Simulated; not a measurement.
## SnO2: geometry relaxation (part 1 of 2)

The run: geometry relaxation of SnO2 (P1, 12 atoms in the cell). Method and program: DFT LDA, scalar-relativistic, plane waves, PAW, no spin polarisation.

The structure derives from a Materials Project entry. It belongs to a series of runs on one base structure; here: all atoms moved at random, sigma 0.02 A a component; relaxed back. Figures and captions count atoms from 1; the log counts them from 0 in places.

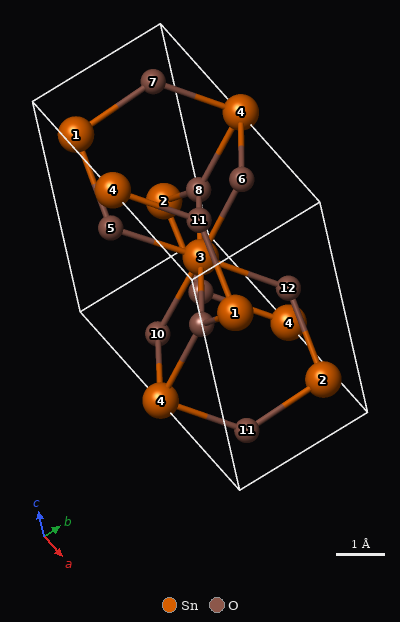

The structure as given in the input (ball-and-stick view of the cell of the calculation, seen slightly off an axis; atoms are numbered from 1 in the order of the input). An atom can appear more than once, as a periodic image. Near neighbours in the periodic cell (some may lie outside the picture): Sn has 6 O at 2.00 to 2.10 Å; O has 3 Sn at 2.00 to 2.10 Å.

**The input**
```yaml
crystal:
  lattice:
    - [-3.1904240003, 3.3392222663, 3.3392226096]
    - [3.1904240003, -3.3392222663, 3.3392226096]
    - [3.1904240003, 3.3392222663, -3.3392226096]
  atoms:
    - { symbol: Sn, position: [0.9978828991, 0.2493027832, 0.7490759854] }
    - { symbol: Sn, position: [0.0008980236, 0.7474830951, 0.250399956] }
    - { symbol: Sn, position: [0.5028834362, 0.5028096298, 0.5004042914] }
    - { symbol: Sn, position: [0.5018609952, 0.0042283807, 0.0024239988] }
    - { symbol: O, position: [0.1905553596, 0.1850219525, 0.4921101361] }
    - { symbol: O, position: [0.6944367644, 0.7488826865, 0.9413329357] }
    - { symbol: O, position: [0.1947968163, 0.7011683178, 1.0002906379] }
    - { symbol: O, position: [0.3092470477, 0.7510556138, 0.564790725] }
    - { symbol: O, position: [0.6975514834, 0.2447911794, 0.441436238] }
    - { symbol: O, position: [0.3029818597, 0.2512619802, 0.0590049516] }
    - { symbol: O, position: [0.801857525, 0.3045388134, 0.0031919712] }
    - { symbol: O, position: [0.80504779, 0.8094555676, 0.495538173] }
basis:
  ecutwfc: 420
kpoints:
  mp_grid: { grid: [6, 6, 6] }
hamiltonian:
  xc: lda
scf:
  occupations: { method: gaussian, width: 0.05 }
output:
  forces: true
  stress: true
  eigenvalues: true
relax:
  adjacent_minimum: "off"
  f_tol: 0.01
  max_steps: 80
  cell: { stress_tol: 0.1 }
```

Launched with:
```bash
dft run input.yaml --threads 2 --pin off --max-ram 5120MiB --backend cpu --events-out ev --progress --plain --runs-dir out
```

**Log**
```
Engine: dft, x86_64-unknown-linux-gnu
Pseudopotentials: kind: paw
Pseudopotential: Sn, paw, valence charge 14, recommended cutoff 420 eV (normal), Sn.paw
Pseudopotential: O, paw, valence charge 6, recommended cutoff 420 eV (normal), O.paw
Functional definition: SPW92
  exchange = slater_x
  correlation = pw_c
Crystal: 12 atoms, lattice volume = 142.298 Å³
Basis set: ecut = 420 eV, 2795 PW (Γ)
Bands: 64, of which v1, the nominal top of the filled ones, is band 52 counted from 1 (51 counted from 0)
Symmetry: 1 space group operations
Space group: P1 (ITA 1), of the structure as read, at distance tolerance 5.2e-5 Å
k-points: 112 of 216 (time reversal used)
Non-local potential: Sn, projectors of the file, l = 0: 2, l = 1: 2, l = 2: 2, l = 3: 2
Non-local potential: O, projectors of the file, l = 0: 2, l = 1: 2, l = 2: 1
PAW form: soft (Blöchl's): semilocal exchange-correlation on the pseudo side does not see the compensation charge
PAW frozen core: Sn, regenerated for the run's functional, and the local potential with it (the file was generated under x = pbe(κ = 0.804, μ = 0.2195149727645171), c = pbe(β = 0.06672455060314922))
PAW frozen core: O, regenerated for the run's functional, and the local potential with it (the file was generated under x = pbe(κ = 0.804, μ = 0.2195149727645171), c = pbe(β = 0.06672455060314922))
PAW one-centre angular grid: Sn, 590 points (default); XC on 64 Gauss nodes
PAW one-centre angular grid: O, 110 points (default); XC on 64 Gauss nodes
Initial density: superposition of atomic densities (neutral atoms: chi_scale 0, normalization atom), corrected by the library's trained network
Initial wavefunctions: pseudopotential atomic-orbital guess
Functional: x = slater, c = lda
SCF iter   1: F=—  HF=-27960.752131 eV  |F-HF|=—  |Δ(HF+E_count)|=         —  Δρ=1.90e-2  dr2=4.28e-1  ethr=1.77e-3  ⟨swp⟩=6.1  Hψ=29539  notcnv=0  defer=123
preconditioner: auto → Resta (q_TF=auto, 2.589 Å⁻¹)  ε∞=3.7  [insulator: Δε(μ)=0.970 eV  Ē_g=19.423 eV  σ=0.050 eV  W_gap=1.00  n_scr=42 (ndim 8)  ℏωp=31.7 eV  f_vac=0.024  D(μ)=0.00/eV (n_scr^D=0)  ε∞_Penn≈3.7]
SCF iter   2: F=—  HF=-27960.629575 eV  |F-HF|=—  |Δ(HF+E_count)|=   1.23e-1  Δρ=4.99e-3  dr2=1.39e-2  ethr=4.11e-4  ⟨swp⟩=2.0  Hψ=11068  notcnv=0  defer=720
SCF iter   3: F=—  HF=-27960.624841 eV  |F-HF|=—  |Δ(HF+E_count)|=   4.73e-3  Δρ=2.16e-3  dr2=3.42e-3  ethr=1.33e-5  ⟨swp⟩=2.3  Hψ=10642  notcnv=0  defer=720
SCF iter   4: F=—  HF=-27960.623713 eV  |F-HF|=—  |Δ(HF+E_count)|=   1.13e-3  Δρ=3.80e-4  dr2=1.66e-4  ethr=3.29e-6  ⟨swp⟩=2.0  Hψ=12088  notcnv=0  defer=720
SCF iter   5: F=—  HF=-27960.623699 eV  |F-HF|=—  |Δ(HF+E_count)|=   1.39e-5  Δρ=1.29e-4  dr2=1.79e-5  ethr=1.59e-7  ⟨swp⟩=2.0  Hψ=8740  notcnv=0  defer=720
SCF iter   6: F=—  HF=-27960.623700 eV  |F-HF|=—  |Δ(HF+E_count)|=   8.73e-7  Δρ=6.76e-5  dr2=5.27e-6  ethr=1.72e-8  ⟨swp⟩=2.1  Hψ=9653  notcnv=0  defer=720
SCF iter   7: F=—  HF=-27960.623700 eV  |F-HF|=—  |Δ(HF+E_count)|=   5.07e-7  Δρ=2.01e-5  dr2=5.36e-7  ethr=5.07e-9  ⟨swp⟩=2.0  Hψ=8210  notcnv=0  defer=720
SCF iter   8: F=—  HF=-27960.623700 eV  |F-HF|=—  |Δ(HF+E_count)|=   1.19e-8  Δρ=1.05e-5  dr2=1.29e-7  ethr=9.62e-11  ⟨swp⟩=13.1  Hψ=34113  notcnv=0
SCF iter   9: F=-27960.623700 eV  HF=-27960.623700 eV  |F-HF|=2.07e-10  |Δ(HF+E_count)|=   2.70e-8  Δρ=1.13e-6  dr2=1.49e-9  ethr=9.62e-11  ⟨swp⟩=5.0  Hψ=23407  notcnv=0
SCF 1 converged in 9 iterations: F = -27960.623700 eV  dr2 = 1.49e-9
  greatest PAW one-centre occupation: 0.998 electrons in one spin orbital (limit 2), on the Sn atom at site 3 (counted from 0), in its partial waves of l = 2
relax step   1: F+E_penalty+E_count = -27960.62369981 eV  Δ(F+E_penalty+E_count) = +0.000e0 eV  max|allowed force component| = 8.547e-1 eV/Å  Δτ_max = 0.0000 Å  P = +0.243 GPa  Ω = 142.298 Å³  (9 SCF iters, dr2 threshold 1.00e-7 eV, accepted)
Crystal: 12 atoms, lattice volume = 142.250 Å³
Basis set: ecut = 420 eV, 2789 PW (Γ)
Initial density: handed on by an earlier stage of this run
Initial wavefunctions: those handed on with the density
iter 1 solved again at ethr=1.92e-5 eV; its pass at ethr=3.10e-3 eV (dr2=2.00e-2 eV) is discarded
SCF iter   1: F=—  HF=-27960.721515 eV  |F-HF|=—  |Δ(HF+E_count)|=         —  Δρ=6.01e-3  dr2=2.02e-2  ethr=1.92e-5  ⟨swp⟩=3.9  Hψ=34322  notcnv=0  defer=6
preconditioner: auto → Resta (q_TF=auto, 2.590 Å⁻¹)  ε∞=3.7  [insulator: Δε(μ)=1.163 eV  Ē_g=19.496 eV  σ=0.050 eV  W_gap=1.00  n_scr=42 (ndim 8)  ℏωp=31.8 eV  f_vac=0.016  D(μ)=0.00/eV (n_scr^D=0)  ε∞_Penn≈3.7]
SCF iter   2: F=—  HF=-27960.715794 eV  |F-HF|=—  |Δ(HF+E_count)|=   5.72e-3  Δρ=2.98e-3  dr2=5.55e-3  ethr=1.92e-5  ⟨swp⟩=2.0  Hψ=13007  notcnv=0  defer=1
SCF iter   3: F=—  HF=-27960.713990 eV  |F-HF|=—  |Δ(HF+E_count)|=   1.80e-3  Δρ=8.57e-4  dr2=8.68e-4  ethr=5.33e-6  ⟨swp⟩=2.3  Hψ=10490  notcnv=0  defer=1
SCF iter   4: F=—  HF=-27960.713796 eV  |F-HF|=—  |Δ(HF+E_count)|=   1.94e-4  Δρ=2.79e-4  dr2=1.16e-4  ethr=8.35e-7  ⟨swp⟩=2.0  Hψ=9734  notcnv=0  defer=2
SCF iter   5: F=—  HF=-27960.713770 eV  |F-HF|=—  |Δ(HF+E_count)|=   2.65e-5  Δρ=7.67e-5  dr2=1.03e-5  ethr=1.12e-7  ⟨swp⟩=2.1  Hψ=8765  notcnv=0  defer=2
SCF iter   6: F=—  HF=-27960.713768 eV  |F-HF|=—  |Δ(HF+E_count)|=   1.35e-6  Δρ=5.34e-5  dr2=3.36e-6  ethr=9.91e-9  ⟨swp⟩=3.0  Hψ=13350  notcnv=0  defer=2
SCF iter   7: F=-27960.713768 eV  HF=-27960.713768 eV  |F-HF|=2.50e-8  |Δ(HF+E_count)|=   6.77e-7  Δρ=1.07e-5  dr2=1.49e-7  ethr=1.15e-9  ⟨swp⟩=10.4  Hψ=33362  notcnv=0
SCF 2 converged in 7 iterations: F = -27960.713768 eV  dr2 = 1.49e-7
  greatest PAW one-centre occupation: 0.998 electrons in one spin orbital (limit 2), on the Sn atom at site 2 (counted from 0), in its partial waves of l = 2
relax step   2: F+E_penalty+E_count = -27960.71376751 eV  Δ(F+E_penalty+E_count) = -9.007e-2 eV  max|allowed force component| = 3.544e-1 eV/Å  Δτ_max = 0.0420 Å  P = +0.068 GPa  Ω = 142.250 Å³  energy of the carried Pulay correction = +3.336e-4 eV  (7 SCF iters, dr2 threshold 1.20e-6 eV, accepted)
Crystal: 12 atoms, lattice volume = 142.276 Å³
iter 1 solved again at ethr=3.06e-6 eV; its pass at ethr=3.10e-3 eV (dr2=3.18e-3 eV) is discarded
SCF iter   1: F=—  HF=-27960.727065 eV  |F-HF|=—  |Δ(HF+E_count)|=         —  Δρ=2.28e-3  dr2=3.39e-3  ethr=3.06e-6  ⟨swp⟩=3.9  Hψ=30735  notcnv=0  defer=13
preconditioner: auto → Resta (q_TF=auto, 2.589 Å⁻¹)  ε∞=3.7  [insulator: Δε(μ)=1.161 eV  Ē_g=19.496 eV  σ=0.050 eV  W_gap=1.00  n_scr=42 (ndim 8)  ℏωp=31.7 eV  f_vac=0.017  D(μ)=0.00/eV (n_scr^D=0)  ε∞_Penn≈3.7]
SCF iter   2: F=—  HF=-27960.725932 eV  |F-HF|=—  |Δ(HF+E_count)|=   1.13e-3  Δρ=1.02e-3  dr2=6.77e-4  ethr=3.06e-6  ⟨swp⟩=2.1  Hψ=9819  notcnv=0  defer=2
SCF iter   3: F=—  HF=-27960.725734 eV  |F-HF|=—  |Δ(HF+E_count)|=   1.98e-4  Δρ=3.58e-4  dr2=1.19e-4  ethr=6.51e-7  ⟨swp⟩=2.2  Hψ=12849  notcnv=0  defer=2
SCF iter   4: F=—  HF=-27960.725708 eV  |F-HF|=—  |Δ(HF+E_count)|=   2.63e-5  Δρ=1.02e-4  dr2=2.03e-5  ethr=1.15e-7  ⟨swp⟩=2.0  Hψ=9907  notcnv=0  defer=2
SCF iter   5: F=—  HF=-27960.725703 eV  |F-HF|=—  |Δ(HF+E_count)|=   4.69e-6  Δρ=2.57e-5  dr2=1.46e-6  ethr=1.96e-8  ⟨swp⟩=2.0  Hψ=8396  notcnv=0  defer=2
SCF iter   6: F=-27960.725703 eV  HF=-27960.725703 eV  |F-HF|=3.54e-7  |Δ(HF+E_count)|=   2.14e-7  Δρ=1.92e-5  dr2=4.37e-7  ethr=1.15e-9  ⟨swp⟩=11.1  Hψ=34373  notcnv=0
SCF 3 converged in 6 iterations: F = -27960.725703 eV  dr2 = 4.37e-7
relax step   3: F+E_penalty+E_count = -27960.72570293 eV  Δ(F+E_penalty+E_count) = -1.194e-2 eV  max|allowed force component| = 6.518e-3 eV/Å  Δτ_max = 0.0151 Å  P = +0.017 GPa  Ω = 142.276 Å³  energy of the carried Pulay correction = +1.551e-4 eV  (6 SCF iters, dr2 threshold 1.20e-6 eV, accepted)
Initial wavefunctions: pseudopotential atomic-orbital guess (no wavefunctions were taken with the density)
iter 1 solved again at ethr=9.41e-8 eV; its pass at ethr=3.10e-3 eV (dr2=9.79e-5 eV) is discarded
SCF iter   1: F=—  HF=-27960.725748 eV  |F-HF|=—  |Δ(HF+E_count)|=         —  Δρ=1.96e-5  dr2=4.44e-7  ethr=9.41e-8  ⟨swp⟩=3.4  Hψ=50424  notcnv=0
preconditioner: auto → Resta (q_TF=auto, 2.589 Å⁻¹)  ε∞=3.7  [insulator: Δε(μ)=1.162 eV  Ē_g=19.496 eV  σ=0.050 eV  W_gap=1.00  n_scr=42 (ndim 8)  ℏωp=31.7 eV  f_vac=0.017  D(μ)=0.00/eV (n_scr^D=0)  ε∞_Penn≈3.7]
SCF iter   2: F=—  HF=-27960.725750 eV  |F-HF|=—  |Δ(HF+E_count)|=   1.77e-6  Δρ=7.94e-6  dr2=7.84e-8  ethr=4.27e-10  ⟨swp⟩=2.6  Hψ=12421  notcnv=0
SCF iter   3: F=—  HF=-27960.725750 eV  |F-HF|=—  |Δ(HF+E_count)|=   1.01e-8  Δρ=3.26e-6  dr2=1.66e-8  ethr=7.54e-11  ⟨swp⟩=2.0  Hψ=9258  notcnv=0
SCF iter   4: F=—  HF=-27960.725750 eV  |F-HF|=—  |Δ(HF+E_count)|=  7.35e-10  Δρ=1.29e-6  dr2=1.86e-9  ethr=1.59e-11  ⟨swp⟩=2.2  Hψ=9591  notcnv=0
SCF iter   5: F=-27960.725750 eV  HF=-27960.725750 eV  |F-HF|=5.09e-11  |Δ(HF+E_count)|=  4.37e-10  Δρ=3.77e-7  dr2=1.25e-10  ethr=1.00e-12  ⟨swp⟩=7.4  Hψ=28493  notcnv=0
SCF 4 converged in 5 iterations: F = -27960.725750 eV  dr2 = 1.25e-10
relax step   4: F+E_penalty+E_count = -27960.72574980 eV  Δ(F+E_penalty+E_count) = -4.687e-5 eV  max|allowed force component| = 6.424e-3 eV/Å  Δτ_max = 0.0000 Å  P = +0.015 GPa  Ω = 142.276 Å³  stress off target by 4.58e-2 GPa  SCF on the basis re-selected at this cell (its energy is not comparable with the rows above)  (5 SCF iters)
```

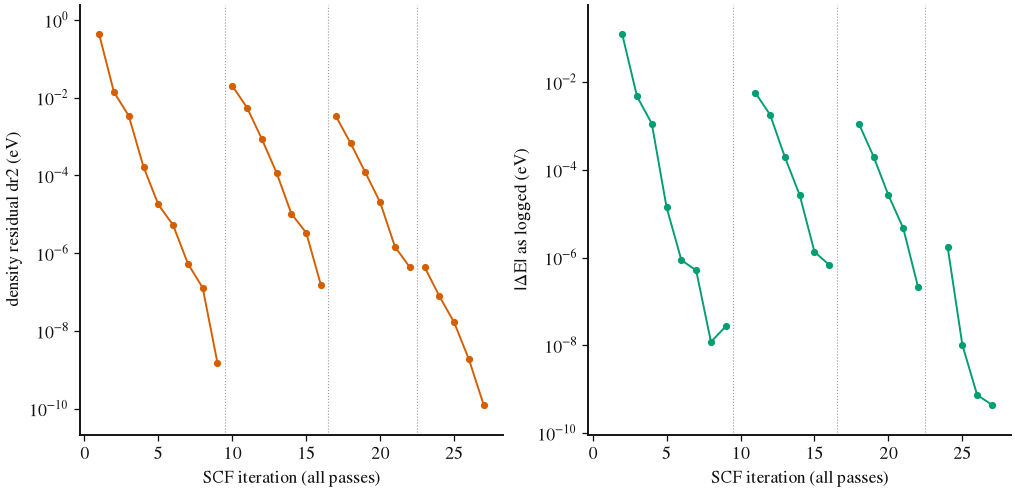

Convergence of the self-consistent field: density residual dr2 and size of the energy change against the SCF iteration. The dotted lines part the SCF passes of the relaxation: geometry steps, rejected trials and re-solves on a re-selected basis. The passes take 9, 7, 6 and 5 iterations.

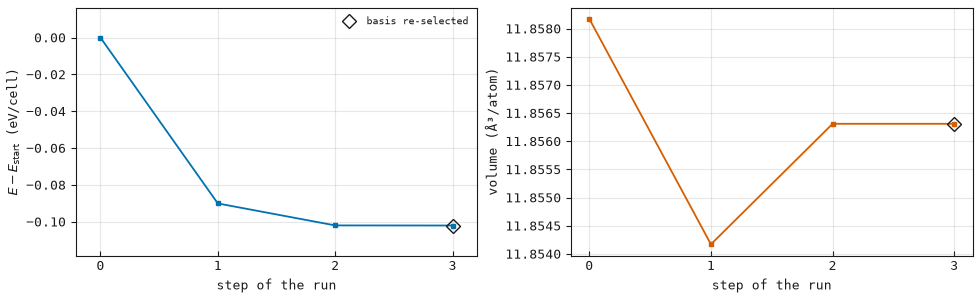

Progress of the relaxation, step by step (the first geometry is step 0 here and step 1 in the log).

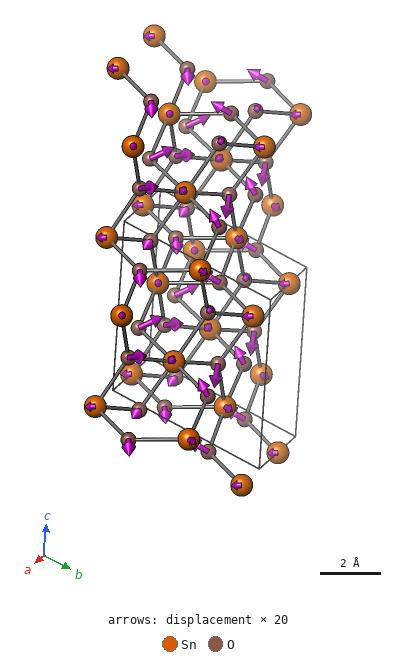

The starting structure with the displacements as pink arrows, magnified 20 times (ball-and-stick view of the cell of the calculation, repeated 2 × 1 × 2, seen slightly off an axis). After 2 geometry steps the energy has fallen by 0.102 eV per cell of the calculation. The largest force component goes from 0.85 to 0.0064 eV/Å. The pressure goes from 0.24 to 0.01 GPa. O5 moves most relative to the cell: 0.046 Å. Largest moves by element: O 0.046 Å, Sn 0.019 Å. The drawn cell changes at constant volume: a 5.699 → 5.698 Å (0.0 %), b = c stay at 5.699 Å. Among the contacts that change: Sn4–O11 2.002 → 2.044 Å, Sn3–O9 2.096 → 2.055 Å, Sn1–O7 2.091 → 2.055 Å, Sn3–O5 2.077 → 2.044 Å. Among the angles that change: O7–Sn2–O12 177.0° → 180.0°, Sn1–O9–Sn4 131.5° → 129.1°, O7–Sn2–O11 80.4° → 78.1°. The space group (tolerance 0.01 Å) goes from P1 (No. 1) to P4_2/mnm (No. 136). A last SCF at the same geometry on a re-selected plane-wave basis shifts the energy by next to nothing (0.0 meV per cell of the calculation). (Atoms are counted from 1 in the order of the input.)

Timing: the LDA cell relaxation behind this (12 atoms in its input) took 6.5 min of wall time on 2 threads of Intel Xeon at 2.5 GHz (Skylake/Cascade Lake), with a peak memory of 0.96 GiB. The host was shared, so the time is rough. The program was a development build.
